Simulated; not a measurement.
## BP (F-43m): V_B-Se_P, q = 0

Wanted: the geometry of V_B-Se_P at charge 0 in BP (F-43m), and the states that it brings. We take a cell of 54 host atoms with 1 site emptied and Se put on another atom's site.

Main program and level: unnamed code; plane-wave PAW DFT, r2SCAN; relaxation and single points of a defect supercell.

## (1) Starting point

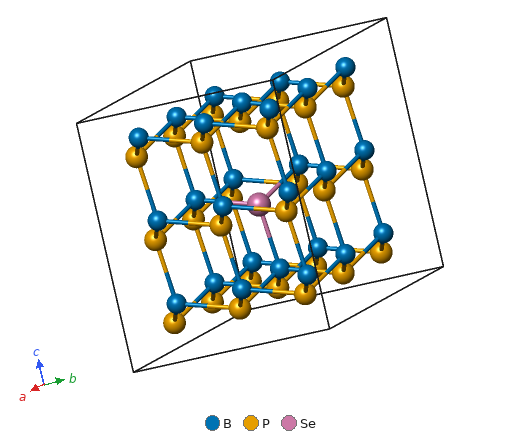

The starting structure, seen slightly off an axis (boron blue, phosphorus orange, selenium pink).

The cell holds 53 atoms: 26 B, 26 P and 1 Se. Cell: a = 9.623 Å, b = 9.623 Å, c = 9.623 Å, α = 60.0°, β = 60.0°, γ = 60.0°. It derives from BP (space group F-43m). Nearest the centre at fractional (0.625, 0.292, 0.625): Se22 at 0.98 Å, P24 at 2.47 Å, P40 at 2.47 Å, P28 at 2.47 Å, B41 at 2.47 Å, B45 at 2.47 Å, B29 at 2.47 Å, B5 at 3.35 Å.

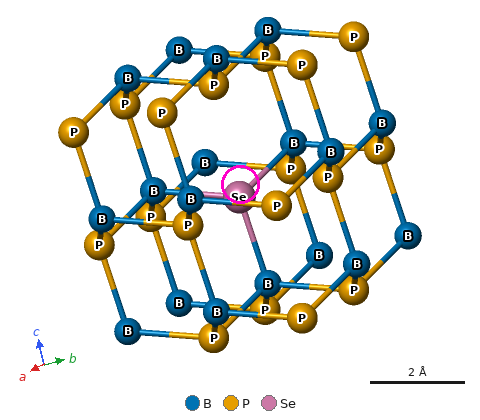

The atoms within 5 Å of the centre. A ring marks the centre wherever it is empty.

The host's dielectric constants go in as inputs: 9.31 for the electrons alone, 9.42 with the ions, computed on the host (DFPT, PBEsol, on the r2SCAN cell), and a cell off the functional's own equilibrium shifts the ionic part.

The cell's shortest repeat is 9.6 Å.

The run is spin-polarised, with the moment locked to 2 μB.

## (2) Relaxation, r2SCAN

Each atom starts 0.05 Å or so off its site in a random direction: a symmetric start keeps its symmetry, and would miss off-centre moves and Jahn–Teller distortions. Forces are taken on a 2×2×2 shifted mesh. The moment is locked at 2 μB to get this spin state; other moments, where tried, are runs of their own.

File q0_M2.relax/input.yaml:

```yaml
crystal:
  lattice:
    - [0.0, 6.80455623, 6.80455623]
    - [6.80455623, 0.0, 6.80455623]
    - [6.80455623, 6.80455623, 0.0]
  atoms:
    - { symbol: B, position: [0.0, 0.0, 0.0] }
    - { symbol: P, position: [0.25, 0.25, 0.25] }
    - { symbol: B, position: [0.0, 0.0, 0.33333333] }
    - { symbol: P, position: [0.25, 0.25, 0.58333333] }
    - { symbol: B, position: [0.0, 0.0, 0.66666667] }
    - { symbol: P, position: [0.25, 0.25, 0.91666667] }
    - { symbol: B, position: [0.0, 0.33333333, 0.0] }
    - { symbol: P, position: [0.25, 0.58333333, 0.25] }
    - { symbol: B, position: [0.0, 0.33333333, 0.33333333] }
    - { symbol: P, position: [0.25, 0.58333333, 0.58333333] }
    - { symbol: B, position: [0.0, 0.33333333, 0.66666667] }
    - { symbol: P, position: [0.25, 0.58333333, 0.91666667] }
    - { symbol: B, position: [0.0, 0.66666667, 0.0] }
    - { symbol: P, position: [0.25, 0.91666667, 0.25] }
    - { symbol: B, position: [0.0, 0.66666667, 0.33333333] }
    - { symbol: P, position: [0.25, 0.91666667, 0.58333333] }
    - { symbol: B, position: [0.0, 0.66666667, 0.66666667] }
    - { symbol: P, position: [0.25, 0.91666667, 0.91666667] }
    - { symbol: B, position: [0.33333333, 0.0, 0.0] }
    - { symbol: P, position: [0.58333333, 0.25, 0.25] }
    - { symbol: B, position: [0.33333333, 0.0, 0.33333333] }
    - { symbol: Se, position: [0.58333333, 0.25, 0.58333333] }
    - { symbol: B, position: [0.33333333, 0.0, 0.66666667] }
    - { symbol: P, position: [0.58333333, 0.25, 0.91666667] }
    - { symbol: B, position: [0.33333333, 0.33333333, 0.0] }
    - { symbol: P, position: [0.58333333, 0.58333333, 0.25] }
    - { symbol: B, position: [0.33333333, 0.33333333, 0.33333333] }
    - { symbol: P, position: [0.58333333, 0.58333333, 0.58333333] }
    - { symbol: B, position: [0.33333333, 0.33333333, 0.66666667] }
    - { symbol: P, position: [0.58333333, 0.58333333, 0.91666667] }
    - { symbol: B, position: [0.33333333, 0.66666667, 0.0] }
    - { symbol: P, position: [0.58333333, 0.91666667, 0.25] }
    - { symbol: B, position: [0.33333333, 0.66666667, 0.33333333] }
    - { symbol: P, position: [0.58333333, 0.91666667, 0.58333333] }
    - { symbol: B, position: [0.33333333, 0.66666667, 0.66666667] }
    - { symbol: P, position: [0.58333333, 0.91666667, 0.91666667] }
    - { symbol: B, position: [0.66666667, 0.0, 0.0] }
    - { symbol: P, position: [0.91666667, 0.25, 0.25] }
    - { symbol: B, position: [0.66666667, 0.0, 0.33333333] }
    - { symbol: P, position: [0.91666667, 0.25, 0.58333333] }
    - { symbol: B, position: [0.66666667, 0.0, 0.66666667] }
    - { symbol: P, position: [0.91666667, 0.25, 0.91666667] }
    - { symbol: B, position: [0.66666667, 0.33333333, 0.0] }
    - { symbol: P, position: [0.91666667, 0.58333333, 0.25] }
    - { symbol: B, position: [0.66666667, 0.33333333, 0.33333333] }
    - { symbol: P, position: [0.91666667, 0.58333333, 0.58333333] }
    - { symbol: P, position: [0.91666667, 0.58333333, 0.91666667] }
    - { symbol: B, position: [0.66666667, 0.66666667, 0.0] }
    - { symbol: P, position: [0.91666667, 0.91666667, 0.25] }
    - { symbol: B, position: [0.66666667, 0.66666667, 0.33333333] }
    - { symbol: P, position: [0.91666667, 0.91666667, 0.58333333] }
    - { symbol: B, position: [0.66666667, 0.66666667, 0.66666667] }
    - { symbol: P, position: [0.91666667, 0.91666667, 0.91666667] }
  host:
    repeats: [3, 3, 3]
    atoms:
      - { symbol: B, position: [0.0, 0.0, 0.0] }
      - { symbol: P, position: [0.75, 0.75, 0.75] }
basis:
  ecutwfc: 500
  xc_grid: 2
hamiltonian:
  xc: r2scan
  pseudopotentials: { kind: paw, paw: { folder: soft_1 } }
kpoints:
  mp_grid: { grid: [2, 2, 2], shift: [0.5, 0.5, 0.5] }
magnetization:
  spin_polarized: true
  initial_magnetization: 2
  spin_locking: { lock_magnetization: hard }
scf:
  occupations: { method: fixed }
  max_iter: 80
output:
  forces: true
  charged_corrections:
    epsilon: 9.31
    static_epsilon: 9.42
    defect_position: [0.625, 0.291667, 0.625]
relax:
  f_tol: 0.02
  max_steps: 80
  random_displacement: { amplitude: 0.05, seed: 3712 }
checkpoint:
  write: "../q0_M2.relax.run"
  compress: false
  write_wavefunctions: true
  write_every: 100000
```

The run is started by

```bash
dft run input.yaml --threads 4 --pin off --max-ram 7536MiB --backend cpu --events-out ev --progress --plain --runs-dir out
```

Numbers of over 12 decimals in the logs are rounded to 6 here.

The program printed:

```text
[... repeated set-up lines and file paths are left out, and long positions are rounded to six places ...]
Warning: This run holds its total moment fixed (magnetization.spin_locking.lock_magnetization: hard) and mixes its density by anderson or broyden (scf.mixing.algorithm, typed or taken by auto). [...]
Engine: dft, aarch64-unknown-linux-gnu
Pseudopotentials: kind: paw
Pseudopotential: B, paw, valence charge 3, recommended cutoff 500 eV (meta_gga), soft_1/B.paw
Pseudopotential: P, paw, valence charge 5, recommended cutoff 500 eV (meta_gga), soft_1/P.paw
Pseudopotential: Se, paw, valence charge 16, recommended cutoff 500 eV (meta_gga), soft_1/Se.paw
Functional definition: r2SCAN
  parameter k0 = 0.174
  parameter k1 = 0.065
  parameter a1 = 4.9479
  exchange = r2scan_x(k0 = k0, k1 = k1, a1 = a1)
  correlation = r2scan_c
Crystal: 53 atoms, lattice volume = 630.129 Å³
Basis set: ecut = 500 eV, 16049 PW (Γ), exchange–correlation on 144×144×144 points (8 copies of the dense FFT grid, shifted against one another)
Bands: 166, of which v1, the nominal top of the filled ones, is band 112 counted from 1 (111 counted from 0)
Symmetry: 1 space group operations
k-points: 4 of 8 (time reversal used)
Non-local potential: B, projectors of the file, l = 0: 2, l = 1: 2, l = 2: 1
Non-local potential: P, projectors of the file, l = 0: 2, l = 1: 2, l = 2: 1
Non-local potential: Se, projectors of the file, l = 0: 2, l = 1: 2, l = 2: 3, l = 3: 1
PAW form: soft (Blöchl's): semilocal exchange-correlation on the pseudo side does not see the compensation charge
PAW frozen core: B, regenerated for the run's functional (the file was generated under x = pbe(κ = 0.804, μ = 0.219515), c = pbe(β = 0.066725))
PAW frozen core: P, regenerated for the run's functional (the file was generated under x = pbe(κ = 0.804, μ = 0.219515), c = pbe(β = 0.066725))
PAW frozen core: Se, regenerated for the run's functional (the file was generated under x = pbe(κ = 0.804, μ = 0.219515), c = pbe(β = 0.066725))
PAW one-centre angular grid: B, 302 points (default); XC on 223 of its mesh's 2233 points in the sphere
PAW one-centre angular grid: P, 302 points (default); XC on 160 Gauss nodes
PAW one-centre angular grid: Se, 590 points (default); XC on 160 Gauss nodes
Initial density: superposition of atomic densities (chi_scale 0.1, normalization cell, long waves kept (reshape's long-wave potential 0.22 eV rms))
Starting moments: Σ|m| = 2 μB on 53 of 53 sites
Initial wavefunctions: pseudopotential atomic-orbital guess
Functional: x = r2scan, c = r2scan; τ floored in thin density (d = 2e-4 eV/Å³)
SCF iter   1: F=—  HF=-29319.381232 eV  |F-HF|=—  |Δ(HF+E_count)|=         —  Δρ=4.33e-2 (↑4.24e-2 ↓4.33e-2)  dr2=5.98e1  dr2_τ=1.40e0  dr2_m=1.17e-1  M=2.000 μB ∫|m|=2.008 μB  β_m=1.20  ethr=3.10e-3  ⟨swp⟩=5.9  Hψ=4698  notcnv=0  defer=390
preconditioner: auto → Resta (q_TF=auto, 2.296 Å⁻¹)  ε∞=4.5  [insulator: Δε(μ)=0.165 eV  Ē_g=11.645 eV  n_scr=136 (ndim 8)  ℏωp=21.6 eV  f_vac=0.000  ε∞_Penn≈4.5]
spin=Collinear: Resta preconditioning applied to the charge; magnetization (m = ρ↑ − ρ↓) channel mixes plain (no charge-response kernel on spin).
SCF iter   2: F=—  HF=-29311.362057 eV  |F-HF|=—  |Δ(HF+E_count)|=    8.02e0  Δρ=2.93e-2 (↑2.93e-2 ↓2.92e-2)  dr2=2.51e1  dr2_τ=4.60e-2  dr2_m=5.80e-3  M=2.000 μB ∫|m|=2.070 μB  β_m=1.20  ethr=3.10e-3  ⟨swp⟩=3.0  Hψ=2251  notcnv=0  defer=410  κ⁻¹=1.0e0(r=1)
SCF iter   3: F=—  HF=-29307.336474 eV  |F-HF|=—  |Δ(HF+E_count)|=    4.03e0  Δρ=1.11e-2 (↑1.07e-2 ↓1.11e-2)  dr2=2.74e0  dr2_τ=1.03e-2  dr2_m=3.18e-3  M=2.000 μB ∫|m|=2.124 μB  β_m=1.20  ethr=3.10e-3  ⟨swp⟩=3.6  Hψ=2115  notcnv=0  defer=407  κ⁻¹=5.2e-2(r=2)
SCF iter   4: F=—  HF=-29307.230202 eV  |F-HF|=—  |Δ(HF+E_count)|=   1.06e-1  Δρ=5.86e-3 (↑5.85e-3 ↓5.86e-3)  dr2=8.86e-1  dr2_τ=2.59e-3  dr2_m=3.90e-4  M=2.000 μB ∫|m|=2.118 μB  β_m=1.20  ethr=1.22e-3  ⟨swp⟩=2.1  Hψ=1513  notcnv=0  defer=414  κ⁻¹=7.7e-3(r=3)
SCF iter   5: F=—  HF=-29307.201943 eV  |F-HF|=—  |Δ(HF+E_count)|=   2.83e-2  Δρ=1.18e-3 (↑1.17e-3 ↓1.18e-3)  dr2=2.50e-2  dr2_τ=4.79e-4  dr2_m=8.93e-4  M=2.000 μB ∫|m|=2.104 μB  β_m=1.20  ethr=3.95e-4  ⟨swp⟩=3.0  Hψ=1879  notcnv=0  defer=416  κ⁻¹=3.5e-4(r=4)
SCF iter   6: F=—  HF=-29307.204572 eV  |F-HF|=—  |Δ(HF+E_count)|=   2.63e-3  Δρ=7.78e-4 (↑7.78e-4 ↓7.70e-4)  dr2=1.09e-2  dr2_τ=1.43e-4  dr2_m=3.61e-5  M=2.000 μB ∫|m|=2.103 μB  β_m=1.20  ethr=1.11e-5  ⟨swp⟩=3.0  Hψ=1896  notcnv=0  defer=416  κ⁻¹=1.7e-4(r=5)
SCF iter   7: F=—  HF=-29307.207595 eV  |F-HF|=—  |Δ(HF+E_count)|=   3.02e-3  Δρ=3.52e-4 (↑3.52e-4 ↓3.47e-4)  dr2=1.43e-3  dr2_τ=3.57e-5  dr2_m=4.83e-5  M=2.000 μB ∫|m|=2.101 μB  β_m=1.20  ethr=4.85e-6  ⟨swp⟩=2.9  Hψ=1875  notcnv=0  defer=416  κ⁻¹=3.0e-5(r=6)
SCF iter   8: F=—  HF=-29307.208248 eV  |F-HF|=—  |Δ(HF+E_count)|=   6.53e-4  Δρ=1.67e-4 (↑1.67e-4 ↓1.64e-4)  dr2=3.95e-4  dr2_τ=6.07e-6  dr2_m=3.15e-6  M=2.000 μB ∫|m|=2.100 μB  β_m=1.20  ethr=6.37e-7  ⟨swp⟩=2.4  Hψ=2243  notcnv=0  defer=416  κ⁻¹=6.5e-6(r=7)
SCF iter   9: F=—  HF=-29307.208392 eV  |F-HF|=—  |Δ(HF+E_count)|=   1.44e-4  Δρ=6.45e-5 (↑6.19e-5 ↓6.45e-5)  dr2=5.81e-5  dr2_τ=5.39e-7  dr2_m=2.86e-6  M=2.000 μB ∫|m|=2.101 μB  β_m=1.20  ethr=1.76e-7  ⟨swp⟩=2.2  Hψ=1852  notcnv=0  defer=416  κ⁻¹=1.8e-6(r=8)
SCF iter  10: F=—  HF=-29307.208429 eV  |F-HF|=—  |Δ(HF+E_count)|=   3.67e-5  Δρ=2.33e-5 (↑2.31e-5 ↓2.33e-5)  dr2=9.41e-6  dr2_τ=7.91e-8  dr2_m=3.24e-7  M=2.000 μB ∫|m|=2.101 μB  β_m=1.20  ethr=4.46e-9  ⟨swp⟩=3.0  Hψ=4408  notcnv=0  κ⁻¹=6.5e-7(r=8)
SCF iter  11: F=-29307.208430 eV  HF=-29307.208431 eV  |F-HF|=9.73e-7  |Δ(HF+E_count)|=   2.02e-6  Δρ=1.12e-5 (↑1.12e-5 ↓1.11e-5)  dr2=2.44e-6  dr2_τ=4.08e-8  dr2_m=3.53e-8  M=2.000 μB ∫|m|=2.100 μB  ethr=4.20e-9  ⟨swp⟩=4.0  Hψ=3310  notcnv=0
SCF 1 converged in 11 iterations: F = -29307.208430 eV  dr2 = 2.44e-6
  greatest PAW one-centre occupation: 1.000 electrons in one spin orbital (limit 2), on the Se atom at site 21 (counted from 0), in its partial waves of l = 2
relax step   1: F+E_penalty+E_count = -29307.20842981 eV  Δ(F+E_penalty+E_count) = +0.000e0 eV  max|allowed force component| = 1.900e0 eV/Å  Δτ_max = 0.0000 Å  (11 SCF iters, dr2 threshold 1.00e-5 eV, accepted)
[... the SCF cycles and remarks between the steps are left out from here to the last step ...]
relax step   2: F+E_penalty+E_count = -29308.42039652 eV  Δ(F+E_penalty+E_count) = -1.212e0 eV  max|allowed force component| = 8.890e-1 eV/Å  Δτ_max = 0.0836 Å  (7 SCF iters, dr2 threshold 1.00e-4 eV, accepted)
relax step   3: F+E_penalty+E_count = -29308.67979625 eV  Δ(F+E_penalty+E_count) = -2.594e-1 eV  max|allowed force component| = 3.083e-2 eV/Å  Δτ_max = 0.0400 Å  (7 SCF iters, dr2 threshold 4.94e-5 eV, accepted)
relax step   4: F+E_penalty+E_count = -29308.67979931 eV  Δ(F+E_penalty+E_count) = -3.062e-6 eV  max|allowed force component| = 3.156e-2 eV/Å  Δτ_max = 0.0000 Å  (6 SCF iters, accepted)
SCF iter   1: F=—  HF=-29308.680484 eV  |F-HF|=—  |Δ(HF+E_count)|=         —  Δρ=1.39e-4 (↑1.39e-4 ↓1.23e-4)  dr2=4.31e-4  dr2_τ=3.57e-5  dr2_m=4.25e-6  M=2.000 μB ∫|m|=2.112 μB  β_m=1.20  ethr=2.27e-6  ⟨swp⟩=5.0  Hψ=2637  notcnv=0  defer=415
SCF iter   2: F=—  HF=-29308.680554 eV  |F-HF|=—  |Δ(HF+E_count)|=   7.00e-5  Δρ=8.97e-5 (↑8.82e-5 ↓8.97e-5)  dr2=1.88e-4  dr2_τ=2.29e-7  dr2_m=1.83e-7  M=2.000 μB ∫|m|=2.112 μB  β_m=1.20  ethr=1.92e-7  ⟨swp⟩=2.0  Hψ=2246  notcnv=0  defer=415  κ⁻¹=1.0e0(r=1)
SCF iter   3: F=—  HF=-29308.680521 eV  |F-HF|=—  |Δ(HF+E_count)|=   3.28e-5  Δρ=3.58e-5 (↑3.58e-5 ↓3.54e-5)  dr2=2.28e-5  dr2_τ=5.39e-8  dr2_m=1.52e-7  M=2.000 μB ∫|m|=2.112 μB  β_m=1.20  ethr=8.40e-8  ⟨swp⟩=2.0  Hψ=1857  notcnv=0  defer=413  κ⁻¹=1.4e-1(r=2)
SCF iter   4: F=—  HF=-29308.680317 eV  |F-HF|=—  |Δ(HF+E_count)|=   2.04e-4  Δρ=1.71e-5 (↑1.71e-5 ↓1.64e-5)  dr2=4.81e-6  dr2_τ=9.02e-9  dr2_m=3.35e-8  M=2.000 μB ∫|m|=2.112 μB  β_m=1.20  ethr=1.02e-8  ⟨swp⟩=2.0  Hψ=1857  notcnv=0  defer=412  κ⁻¹=6.7e-3(r=3)
SCF iter   5: F=—  HF=-29308.680318 eV  |F-HF|=—  |Δ(HF+E_count)|=   1.54e-6  Δρ=9.00e-6 (↑7.25e-6 ↓9.00e-6)  dr2=8.78e-7  dr2_τ=2.47e-9  dr2_m=3.08e-8  M=2.000 μB ∫|m|=2.112 μB  β_m=1.20  ethr=2.15e-9  ⟨swp⟩=2.0  Hψ=1841  notcnv=0  defer=412  κ⁻¹=2.9e-3(r=4)
SCF iter   6: F=—  HF=-29308.680319 eV  |F-HF|=—  |Δ(HF+E_count)|=   4.20e-7  Δρ=4.18e-6 (↑4.18e-6 ↓3.72e-6)  dr2=2.08e-7  dr2_τ=8.44e-10  dr2_m=7.68e-9  M=2.000 μB ∫|m|=2.112 μB  β_m=1.20  ethr=3.92e-10  ⟨swp⟩=2.0  Hψ=1849  notcnv=0  defer=412  κ⁻¹=8.8e-4(r=5)
SCF iter   7: F=-29308.680319 eV  HF=-29308.680319 eV  |F-HF|=2.55e-8  |Δ(HF+E_count)|=   4.91e-8  Δρ=2.48e-6 (↑2.18e-6 ↓2.48e-6)  dr2=9.91e-8  dr2_τ=1.73e-10  dr2_m=5.40e-10  M=2.000 μB ∫|m|=2.112 μB  ethr=4.46e-11  ⟨swp⟩=5.0  Hψ=3618  notcnv=0
SCF 5 converged in 7 iterations: F = -29308.680319 eV  dr2 = 9.91e-8
relax step   5: F+E_penalty+E_count = -29308.68031853 eV  Δ(F+E_penalty+E_count) = -5.192e-4 eV  max|allowed force component| = 1.214e-2 eV/Å  Δτ_max = 0.0060 Å  (7 SCF iters, accepted)
NSCF: frozen V_eff on 4 k-points
the band table was solved once a step of the walk had ended and its energy, with any forces and stress, was formed, with the checks that follow a solve (7913 applications of the Hamiltonian). They found nothing against the state; [...]
iter 1 solved again at ethr=4.42e-11 eV; its pass at ethr=3.10e-3 eV (dr2=9.91e-8 eV) is discarded
SCF iter   1: F=—  HF=-29308.680319 eV  |F-HF|=—  |Δ(HF+E_count)|=         —  Δρ=2.48e-6 (↑2.18e-6 ↓2.48e-6)  dr2=9.91e-8  dr2_τ=1.73e-10  dr2_m=5.44e-10  M=2.000 μB ∫|m|=2.112 μB  β_m=1.20  ethr=4.42e-11  ⟨swp⟩=1.0  Hψ=3688  notcnv=0
SCF iter   2: F=-29308.680319 eV  HF=-29308.680319 eV  |F-HF|=8.25e-9  |Δ(HF+E_count)|=   1.20e-9  Δρ=1.66e-6 (↑1.66e-6 ↓1.66e-6)  dr2=5.10e-8  dr2_τ=9.07e-11  dr2_m=4.06e-11  M=2.000 μB ∫|m|=2.112 μB  ethr=4.42e-11  ⟨swp⟩=3.5  Hψ=3172  notcnv=0
SCF 6 converged in 2 iterations: F = -29308.680319 eV  dr2 = 5.10e-8
NSCF: frozen V_eff on 4 k-points
the band table was solved once a step of the walk had ended and its energy, with any forces and stress, was formed, with the checks that follow a solve (5020 applications of the Hamiltonian). They found nothing against the state; [...]
SCF converged after 2 iterations
Stability not checked: this state was not tested for a lower state beside it, because the mixer in use, unlike msr1, does not test its closes by its own steps (another_mixer; see scf.mixing.algorithm and scf.lower_state_search)
Magnetization: 2.0000 μB (113.0000 up, 111.0000 down)
Absolute magnetization: 2.1145 μB (∫|ρ↑−ρ↓|, with the PAW one-centre terms)
Spin contamination: 0.0109 ħ² per cell (⟨S²⟩ above its minimum at these occupations)
Per-site moments (μB) at R_I (Å): [(-2.530022892513665e-5, 0.809893), (0.029686, 0.810113), (0.000631653, 0.810153), [... 50 left out ...]
Free energy (F): -29308.680319 eV
Harris-Foulkes:  -29308.680319 eV  (|F-HF|=8.25e-9)
Internal energy: -29308.680319 eV  (E = F + TS)
E sigma→0 (E₀):  -29308.680319 eV
Fermi energy:    9.506160 (↑ 9.626390, ↓ 8.839861) eV
--- Per-component energies (eV) ---
  E_band       = 102.684273
  E_kinetic    = 3248.022218
  E_local      = -4848.864183  (includes V_loc(G=0)·N_el)
  E_nonlocal   = 658.140942
  E_hartree    = 2154.023949
  E_xc         = -2719.259047
  E_vxc        = -2930.110262  (∫ρ·V_xc dr)
  E_paw        = -18928.149474  (= ΣΔE_a)
  E_vpaw       = -465.913257  (= ΣTr[D̂ρ^β])
  E_aug_tail   = 0.000003  (compensation charges beyond the density's cutoff)
  E_vtau       = 133.361099  (kinetic-family band-sum trace: ∫τ·v_τ [+ j·A + Jᵃ·Aᵃ] dr)
  E_ewald      = -8867.988571
  E_core_change = -4.606156  (= ΣΔE_core)
  E_smearing   = -0.000000  (= −TS)
  E_closure    = -0.000000  (closes the sum)
  Σ components = -29308.680319   (vs F -29308.680319, Δ=0.00e0)
--- Forces (eV/Å), atoms counted from 1 ---
  atom   1  B     -0.00071321    -0.00093482     0.00058804
  atom   2  P     -0.00041519     0.00067578    -0.00147851
  [... 2 atoms left out ...]
  atom   5  B      0.00047345    -0.00093039     0.00026430
  [... 16 atoms left out ...]
  atom  22  Se     0.00667593     0.00348043     0.00253867
  [... 1 atom left out ...]
  atom  24  P     -0.01049853    -0.01211915     0.00464377
  [... 3 atoms left out ...]
  atom  28  P     -0.00300884    -0.00542822    -0.00255593
  atom  29  B      0.00841256     0.00137254     0.00396004
  [... 7 atoms left out ...]
  atom  37  B     -0.00371200     0.00265637    -0.00293034
  [... 2 atoms left out ...]
  atom  40  P      0.00357924    -0.00356316    -0.00977189
  atom  41  B      0.00297155     0.01056869     0.00526465
  [... 3 atoms left out ...]
  atom  45  B      0.00311061     0.00261397     0.00836346
  [... 5 atoms left out ...]
  atom  51  P     -0.00008030    -0.00319013     0.00059943
  [... 2 atoms left out ...]
  max |Σ_I F_I| component: 1.08e-3 eV/Å
--- Band table (eV; the first three rows and the last of 8) ---
  k-point 0 ↑: bands = ["-40.1371", "-40.1371", "-40.0552", "-40.0552", [... 158 left out ...] "15.3092", "15.4550", "15.7608", "15.7609"]
  k-point 1 ↑: bands = ["-40.1371", "-40.1371", "-40.0552", "-40.0552", [... 158 left out ...] "15.5324", "15.6251", "15.6902", "15.7470"]
  [... further k-points left out ...]
--- Relaxed structure (5 steps of the walk, 5 accepted, 0 SCFs on fresh bases) ---
  F+E_penalty+E_count = -29308.68031853 eV   max|allowed force component| = 1.214e-2 eV/Å
  atoms:
    - { symbol: B, position: [-0.000359, 0.000508, -0.000232] }
    - { symbol: P, position: [0.249281, 0.250251, 0.249390] }
    [... 2 atoms left out ...]
    - { symbol: B, position: [-0.001614, 0.001811, 0.666856] }
    [... 16 atoms left out ...]
    - { symbol: Se, position: [0.586150, 0.253184, 0.586235] }
    [... 1 atom left out ...]
    - { symbol: P, position: [0.583876, 0.251059, 0.919101] }
    [... 3 atoms left out ...]
    - { symbol: P, position: [0.584071, 0.585713, 0.584178] }
    - { symbol: B, position: [0.324782, 0.334883, 0.667913] }
    [... 7 atoms left out ...]
    - { symbol: B, position: [0.666732, 0.001840, -0.001493] }
    [... 2 atoms left out ...]
    - { symbol: P, position: [0.918874, 0.251097, 0.583977] }
    - { symbol: B, position: [0.667761, -0.008139, 0.667901] }
    [... 3 atoms left out ...]
    - { symbol: B, position: [0.667792, 0.334896, 0.324888] }
    [... 5 atoms left out ...]
    - { symbol: P, position: [0.917018, 0.916611, 0.583122] }
    [... 2 atoms left out ...]
```

Wall time 5.8 min (4 threads of Arm Neoverse V1, shared host); peak memory 3.6 GiB; 23 min of CPU time.

(Continued in part 2 of 2.)

[Logs are printed without paths, hosts, clocks, repeated set-up lines and the standing remarks that a program may print on its own settings, such as how far it seeks lower states.]

[Hosts, paths, dates, database ids (printed as entryN), source tags and the programs' standing remarks are cut or masked in the printed files.]

[A defect's name tells the site on which it was built; relaxed atoms can leave that site.]

[For some hosts the program warned that the k-mesh of the response run may be too coarse for force constants and the static dielectric constant; such warnings are not shown here.]
